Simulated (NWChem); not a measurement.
# PBE0/jun-cc-pV(D+d)Z run of H2CO (formaldehyde)

Aim: the vertical ionisation energy of H2CO (formaldehyde) at PBE0/jun-cc-pV(D+d)Z, from 2 runs. 

Program for the calculation: NWChem 7.3.0.

**What was measured.**

From NIST CCCBDB, for the gas: vertical ionisation energy 10.88 eV.

The results are compared with them further down.

## Step 1: The structure to begin with

H2CO has 4 atoms, charge 0, and is taken as a singlet. SMILES: `C=O`. Geometry: relaxed at PBE0-D4/def2-TZVP.

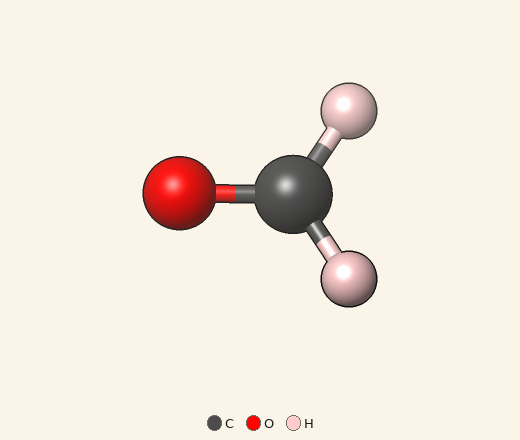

The structure, seen from a chosen angle (carbon dark grey, oxygen red, hydrogen pink).

## Step 2: The energy at PBE0/jun-cc-pV(D+d)Z

The input, mol.nw:

```
start mol
title "CH2O energy"
memory total 2200 mb
geometry noautosym nocenter noautoz
C    -0.002800   -0.002200   -0.003300
O     0.692000    0.544400    0.801300
H    -0.544800    0.559700   -0.790500
H    -0.144300   -1.101900   -0.007500
end
basis spherical bse
* library "jun-cc-pV(D+d)Z"
end
dft
xc pbe0
grid fine
convergence energy 1e-08
maxiter 100
mulliken
print low
end
task dft energy
```

The run is started by

```console
$ nwchem mol.nw > mol.out
```

The program printed:

```text
Northwest Computational Chemistry Package (NWChem) 7.3.0
             --------------------------------------------------------

           Job information
           ---------------

    nwchem branch   = 7.3.0
    use scalapack   = T
    input           = mol.nw
    prefix          = mol.
    data base       = ./mol.db
    status          = startup
    nproc           =        1

           Memory information
           ------------------

    heap     =     72089598 doubles =      550.0 Mbytes
    stack    =     72089595 doubles =      550.0 Mbytes
    global   =    144179200 doubles =     1100.0 Mbytes (distinct from heap & stack)
    total    =    288358393 doubles =     2200.0 Mbytes
    verify   = yes
    hardfail = no

           Directory information
           ---------------------

  0 permanent = .
  0 scratch   = .

                                NWChem Input Module
                                -------------------

                                    CH2O energy
                                    -----------

 Scaling coordinates for geometry "geometry" by  1.889725989
 (inverse scale =  0.529177249)

                             Geometry "geometry" -> ""
                             -------------------------

 Output coordinates in angstroms (scale by  1.889725989 to convert to a.u.)

  No.       Tag          Charge          X              Y              Z
 ---- ---------------- ---------- -------------- -------------- --------------
    1 C                    6.0000    -0.00280000    -0.00220000    -0.00330000
    2 O                    8.0000     0.69200000     0.54440000     0.80130000
    3 H                    1.0000    -0.54480000     0.55970000    -0.79050000
    4 H                    1.0000    -0.14430000    -1.10190000    -0.00750000

      Atomic Mass
      -----------

      C                 12.000000
      O                 15.994910
      H                  1.007825

 Effective nuclear repulsion energy (a.u.)      31.4580754650

            Nuclear Dipole moment (a.u.)
            ----------------------------
        X                 Y               Z
 ---------------- ---------------- ----------------
     9.1275654974     7.1805808114    10.5684815637

            XYZ format geometry
            -------------------
     4
 geometry
 C                    -0.00280000    -0.00220000    -0.00330000
 O                     0.69200000     0.54440000     0.80130000
 H                    -0.54480000     0.55970000    -0.79050000
 H                    -0.14430000    -1.10190000    -0.00750000

 ==============================================================================
                                internuclear distances
 ------------------------------------------------------------------------------
       center one      |      center two      | atomic units |  angstroms
 ------------------------------------------------------------------------------
    2 O                |   1 C                |     2.25891  |     1.19537
    3 H                |   1 C                |     2.09511  |     1.10868
    4 H                |   1 C                |     2.09528  |     1.10877
 ------------------------------------------------------------------------------
                         number of included internuclear distances:          3
 ==============================================================================

 ==============================================================================
                                 internuclear angles
 ------------------------------------------------------------------------------
        center 1       |       center 2       |       center 3       |  degrees
 ------------------------------------------------------------------------------
    2 O                |   1 C                |   3 H                |   122.03
    2 O                |   1 C                |   4 H                |   122.02
    3 H                |   1 C                |   4 H                |   115.95
 ------------------------------------------------------------------------------
                            number of included internuclear angles:          3
 ==============================================================================

 Summary of "ao basis" -> "" (spherical)
 ------------------------------------------------------------------------------
       Tag                 Description            Shells   Functions and Types
 ---------------- ------------------------------  ------  ---------------------
 *                      jun-cc-pV(D+d)Z               on all atoms

                                 NWChem DFT Module
                                 -----------------

                                    CH2O energy

                      Basis "ao basis" -> "ao basis" (spherical)
                      -----
  [basis functions not shown]

 Summary of "ao basis" -> "ao basis" (spherical)
 ------------------------------------------------------------------------------
       Tag                 Description            Shells   Functions and Types
 ---------------- ------------------------------  ------  ---------------------
 C                      jun-cc-pV(D+d)Z              8       18   4s3p1d
 O                      jun-cc-pV(D+d)Z              8       18   4s3p1d
 H                      jun-cc-pV(D+d)Z              3        5   2s1p

  Caching 1-el integrals
   Time after variat. SCF:      0.1

     ---------------------------------------------
      Total Density - Mulliken Population Analysis
     ---------------------------------------------

    Atom       Charge   Shell Charges
 -----------   ------   -------------------------------------------------------
    1 C    6     5.51   2.00  0.72  0.48  0.02  1.55  0.58  0.04  0.12
    2 O    8     8.66   2.00  0.89  0.91  0.04  3.03  1.72  0.04  0.01
    3 H    1     0.92   0.70  0.20  0.02
    4 H    1     0.92   0.70  0.20  0.02
   Time prior to 1st pass:      0.1

           Memory utilization after 1st SCF pass:
           Heap Space remaining (MW):       37.84            37844534
          Stack Space remaining (MW):       72.09            72089188

   convergence    iter        energy       DeltaE   RMS-Dens  Diis-err    time
 ---------------- ----- ----------------- --------- --------- ---------  ------
 d= 0,ls=0.0,diis     1   -114.2993899833 -1.46D+02  3.18D-02  6.94D-01     0.5
 d= 0,ls=0.0,diis     2   -114.0557246802  2.44D-01  2.05D-02  3.26D+00     0.7
 d= 0,ls=0.0,diis     3   -114.3844486224 -3.29D-01  1.58D-03  7.56D-03     1.0
 d= 0,ls=0.0,diis     4   -114.3850067330 -5.58D-04  7.28D-04  2.57D-03     1.3
 d= 0,ls=0.0,diis     5   -114.3853050356 -2.98D-04  6.13D-05  1.63D-05     1.6
  Resetting Diis
 d= 0,ls=0.0,diis     6   -114.3853070307 -2.00D-06  2.02D-05  1.37D-06     1.8
 d= 0,ls=0.0,diis     7   -114.3853071688 -1.38D-07  4.10D-06  1.49D-08     2.1
 d= 0,ls=0.0,diis     8   -114.3853071649  3.93D-09  2.46D-06  5.62D-08     2.4

         Total DFT energy =     -114.385307164870
      One electron energy =     -217.670854734549
           Coulomb energy =       86.396243060016
    Exchange-Corr. energy =      -14.568770955369
 Nuclear repulsion energy =       31.458075465033

 Numeric. integr. density =       15.999999939591

     Total iterative time =      2.3s

     ---------------------------------------------
      Total Density - Mulliken Population Analysis
     ---------------------------------------------

    Atom       Charge   Shell Charges
 -----------   ------   -------------------------------------------------------
    1 C    6     5.91   2.01  0.70  0.44  0.02  1.97  0.61  0.02  0.14
    2 O    8     8.26   2.01  0.86  0.93  0.11  2.80  1.47  0.06  0.02
    3 H    1     0.92   0.75  0.14  0.03
    4 H    1     0.92   0.75  0.14  0.03

     -------------------------------------------
      Total Density - Lowdin Population Analysis
     -------------------------------------------

    Atom       Charge   Shell Charges
 -----------   ------   -------------------------------------------------------
    1 C    6     5.99   1.88  0.59  0.36  0.08  1.74  0.92  0.08  0.34
    2 O    8     8.15   1.91  0.83  0.68  0.16  2.63  1.68  0.24  0.03
    3 H    1     0.93   0.61  0.24  0.08
    4 H    1     0.93   0.61  0.24  0.08

 Task  times  cpu:        2.4s     wall:        2.4s
 Total times  cpu:        2.4s     wall:        2.4s
```

Run time: 3.3 s. Hardware: 1 thread of Intel Xeon Platinum 8488C (Sapphire Rapids), shared host; peak memory 0.11 GiB.

## Step 3: The doublet cation, same level

The input, mymol.xyz:

```xyz
4
CH2O
C     -0.002800    -0.002200    -0.003300
O      0.692000     0.544400     0.801300
H     -0.544800     0.559700    -0.790500
H     -0.144300    -1.101900    -0.007500
```

The input, mymol.nw:

```
start mymol
title "CH2O"
memory total 2200 mb
charge 1
geometry noautosym nocenter noautoz
   load mymol.xyz
end
basis spherical bse
   * library "jun-cc-pV(D+d)Z"
end
dft
   xc pbe0
   mult 2
   grid fine
   convergence energy 1e-08
   iterations 100
   mulliken
   print low
end
task dft
```

The run is started by

```console
$ nwchem mymol.nw > mymol.out
```

The program printed:

```text
Northwest Computational Chemistry Package (NWChem) 7.3.0
             --------------------------------------------------------

           Job information
           ---------------

    nwchem branch   = 7.3.0
    use scalapack   = T
    input           = mymol.nw
    prefix          = mymol.
    data base       = ./mymol.db
    status          = startup
    nproc           =        1

           Memory information
           ------------------

    heap     =     72089598 doubles =      550.0 Mbytes
    stack    =     72089595 doubles =      550.0 Mbytes
    global   =    144179200 doubles =     1100.0 Mbytes (distinct from heap & stack)
    total    =    288358393 doubles =     2200.0 Mbytes
    verify   = yes
    hardfail = no

           Directory information
           ---------------------

  0 permanent = .
  0 scratch   = .

                                NWChem Input Module
                                -------------------

                                       CH2O
                                       ----

 Scaling coordinates for geometry "geometry" by  1.889725989
 (inverse scale =  0.529177249)

                             Geometry "geometry" -> ""
                             -------------------------

 Output coordinates in angstroms (scale by  1.889725989 to convert to a.u.)

  No.       Tag          Charge          X              Y              Z
 ---- ---------------- ---------- -------------- -------------- --------------
    1 C                    6.0000    -0.00280000    -0.00220000    -0.00330000
    2 O                    8.0000     0.69200000     0.54440000     0.80130000
    3 H                    1.0000    -0.54480000     0.55970000    -0.79050000
    4 H                    1.0000    -0.14430000    -1.10190000    -0.00750000

      Atomic Mass
      -----------

      C                 12.000000
      O                 15.994910
      H                  1.007825

 Effective nuclear repulsion energy (a.u.)      31.4580754650

            Nuclear Dipole moment (a.u.)
            ----------------------------
        X                 Y               Z
 ---------------- ---------------- ----------------
     9.1275654974     7.1805808114    10.5684815637

            XYZ format geometry
            -------------------
     4
 geometry
 C                    -0.00280000    -0.00220000    -0.00330000
 O                     0.69200000     0.54440000     0.80130000
 H                    -0.54480000     0.55970000    -0.79050000
 H                    -0.14430000    -1.10190000    -0.00750000

 ==============================================================================
                                internuclear distances
 ------------------------------------------------------------------------------
       center one      |      center two      | atomic units |  angstroms
 ------------------------------------------------------------------------------
    2 O                |   1 C                |     2.25891  |     1.19537
    3 H                |   1 C                |     2.09511  |     1.10868
    4 H                |   1 C                |     2.09528  |     1.10877
 ------------------------------------------------------------------------------
                         number of included internuclear distances:          3
 ==============================================================================

 ==============================================================================
                                 internuclear angles
 ------------------------------------------------------------------------------
        center 1       |       center 2       |       center 3       |  degrees
 ------------------------------------------------------------------------------
    2 O                |   1 C                |   3 H                |   122.03
    2 O                |   1 C                |   4 H                |   122.02
    3 H                |   1 C                |   4 H                |   115.95
 ------------------------------------------------------------------------------
                            number of included internuclear angles:          3
 ==============================================================================

 Summary of "ao basis" -> "" (spherical)
 ------------------------------------------------------------------------------
       Tag                 Description            Shells   Functions and Types
 ---------------- ------------------------------  ------  ---------------------
 *                      jun-cc-pV(D+d)Z               on all atoms

                                 NWChem DFT Module
                                 -----------------

                                       CH2O

                      Basis "ao basis" -> "ao basis" (spherical)
                      -----
  [basis functions not shown]

 Summary of "ao basis" -> "ao basis" (spherical)
 ------------------------------------------------------------------------------
       Tag                 Description            Shells   Functions and Types
 ---------------- ------------------------------  ------  ---------------------
 C                      jun-cc-pV(D+d)Z              8       18   4s3p1d
 O                      jun-cc-pV(D+d)Z              8       18   4s3p1d
 H                      jun-cc-pV(D+d)Z              3        5   2s1p

  Caching 1-el integrals
   Time after variat. SCF:      0.1

     ---------------------------------------------
      Total Density - Mulliken Population Analysis
     ---------------------------------------------

    Atom       Charge   Shell Charges
 -----------   ------   -------------------------------------------------------
    1 C    6     5.38   2.00  0.84  0.48  0.02  1.53  0.36  0.02  0.11
    2 O    8     8.53   2.00  1.02  0.83 -0.00  3.37  1.31 -0.02  0.02
    3 H    1     0.55   0.47  0.06  0.02
    4 H    1     0.55   0.47  0.06  0.02

     --------------------------------------------
      Spin Density - Mulliken Population Analysis
     --------------------------------------------

    Atom       Charge   Shell Charges
 -----------   ------   -------------------------------------------------------
    1 C    6     0.37   0.00  0.00  0.00  0.00  0.26  0.10  0.00  0.02
    2 O    8     0.29   0.00  0.00 -0.00 -0.00  0.24  0.06 -0.00  0.00
    3 H    1     0.17   0.14  0.02  0.00
    4 H    1     0.17   0.14  0.02  0.00
   Time prior to 1st pass:      0.1

           Memory utilization after 1st SCF pass:
           Heap Space remaining (MW):       37.84            37844510
          Stack Space remaining (MW):       72.09            72089052

   convergence    iter        energy       DeltaE   RMS-Dens  Diis-err    time
 ---------------- ----- ----------------- --------- --------- ---------  ------
 d= 0,ls=0.0,diis     1   -113.6638159444 -1.45D+02  3.03D-02  6.57D-01     0.6
                                                     2.62D-02  7.77D-01
 d= 0,ls=0.0,diis     2   -112.4651962948  1.20D+00  2.47D-02  3.65D+00     0.9
                                                     1.94D-02  2.63D+00
 d= 0,ls=0.0,diis     3   -113.9822164248 -1.52D+00  1.66D-03  5.76D-03     1.3
                                                     2.00D-03  7.54D-03
 d= 0,ls=0.0,diis     4   -113.9867951902 -4.58D-03  7.66D-04  4.83D-03     1.7
                                                     6.69D-04  2.67D-03
 d= 0,ls=0.0,diis     5   -113.9887645076 -1.97D-03  5.60D-04  9.65D-04     2.1
                                                     3.38D-04  2.99D-04
  Resetting Diis
 d= 0,ls=0.0,diis     6   -113.9892371903 -4.73D-04  1.84D-04  4.54D-05     2.6
                                                     9.55D-05  5.46D-06
 d= 0,ls=0.0,diis     7   -113.9892719573 -3.48D-05  2.97D-05  1.11D-06     3.0
                                                     5.58D-05  3.48D-06
 d= 0,ls=0.0,diis     8   -113.9892751129 -3.16D-06  2.61D-05  5.31D-06     3.5
                                                     1.54D-05  1.74D-06
 d= 0,ls=0.0,diis     9   -113.9892768902 -1.78D-06  3.59D-05  2.15D-07     3.9
                                                     4.38D-05  9.59D-07
 d= 0,ls=0.0,diis    10   -113.9892786089 -1.72D-06  9.79D-06  8.61D-08     4.3
                                                     7.68D-06  1.88D-08
 d= 0,ls=0.0,diis    11   -113.9892786938 -8.49D-08  1.52D-06  3.03D-09     4.8
                                                     1.73D-06  3.52D-09
 d= 0,ls=0.0,diis    12   -113.9892786974 -3.60D-09  5.30D-07  5.00D-10     5.2
                                                     3.47D-07  1.82D-10

         Total DFT energy =     -113.989278697365
      One electron energy =     -211.646970894444
           Coulomb energy =       80.404795587165
    Exchange-Corr. energy =      -14.205178855119
 Nuclear repulsion energy =       31.458075465033

 Numeric. integr. density =       14.999999949838

     Total iterative time =      5.1s

     ---------------------------------------------
      Total Density - Mulliken Population Analysis
     ---------------------------------------------

    Atom       Charge   Shell Charges
 -----------   ------   -------------------------------------------------------
    1 C    6     5.81   2.01  0.74  0.46  0.02  1.95  0.52  0.02  0.10
    2 O    8     7.75   2.01  0.91  0.93  0.04  2.68  1.19 -0.02  0.02
    3 H    1     0.72   0.67  0.02  0.03
    4 H    1     0.72   0.67  0.02  0.03

     --------------------------------------------
      Spin Density - Mulliken Population Analysis
     --------------------------------------------

    Atom       Charge   Shell Charges
 -----------   ------   -------------------------------------------------------
    1 C    6    -0.10  -0.00 -0.02 -0.03 -0.00 -0.05 -0.04  0.00  0.04
    2 O    8     0.83   0.00  0.02 -0.00 -0.00  0.60  0.21 -0.00 -0.00
    3 H    1     0.14   0.11  0.02 -0.00
    4 H    1     0.14   0.11  0.02 -0.00

     -------------------------------------------
      Total Density - Lowdin Population Analysis
     -------------------------------------------

    Atom       Charge   Shell Charges
 -----------   ------   -------------------------------------------------------
    1 C    6     5.72   1.88  0.61  0.36  0.07  1.72  0.79  0.05  0.25
    2 O    8     7.67   1.91  0.88  0.67  0.13  2.51  1.38  0.16  0.04
    3 H    1     0.80   0.54  0.18  0.09
    4 H    1     0.80   0.54  0.18  0.09

     ------------------------------------------
      Spin Density - Lowdin Population Analysis
     ------------------------------------------

    Atom       Charge   Shell Charges
 -----------   ------   -------------------------------------------------------
    1 C    6     0.03   0.00 -0.01 -0.00 -0.00 -0.03 -0.01  0.00  0.09
    2 O    8     0.77   0.00  0.01 -0.00 -0.00  0.57  0.19  0.00 -0.00
    3 H    1     0.10   0.09  0.01 -0.01
    4 H    1     0.10   0.09  0.01 -0.01

     --------------------------
     Expectation value of S2:
     --------------------------
      <S2> =      0.7594 (Exact =     0.7500)

 Task  times  cpu:        5.2s     wall:        5.2s
 Total times  cpu:        5.2s     wall:        5.2s
```

It took 6 s on 1 thread of Intel Xeon Platinum 8488C (Sapphire Rapids), shared host; peak memory 0.1 GiB.

## Step 4: Summary of results

Level: PBE0/jun-cc-pV(D+d)Z.

```
                                          quantity          value
                        singlet H2CO: total energy  -114.38531 Eh
                      doublet cation: total energy  -113.98928 Eh
                              doublet cation: ⟨S²⟩          0.759
vertical ionisation energy (to the doublet cation)      10.776 eV
```

The vertical ionisation energy comes to 10.78 eV (249 kcal/mol). The measured vertical value is 10.88 eV (NIST CCCBDB): this level is 0.10 eV (1.0 %) too low.
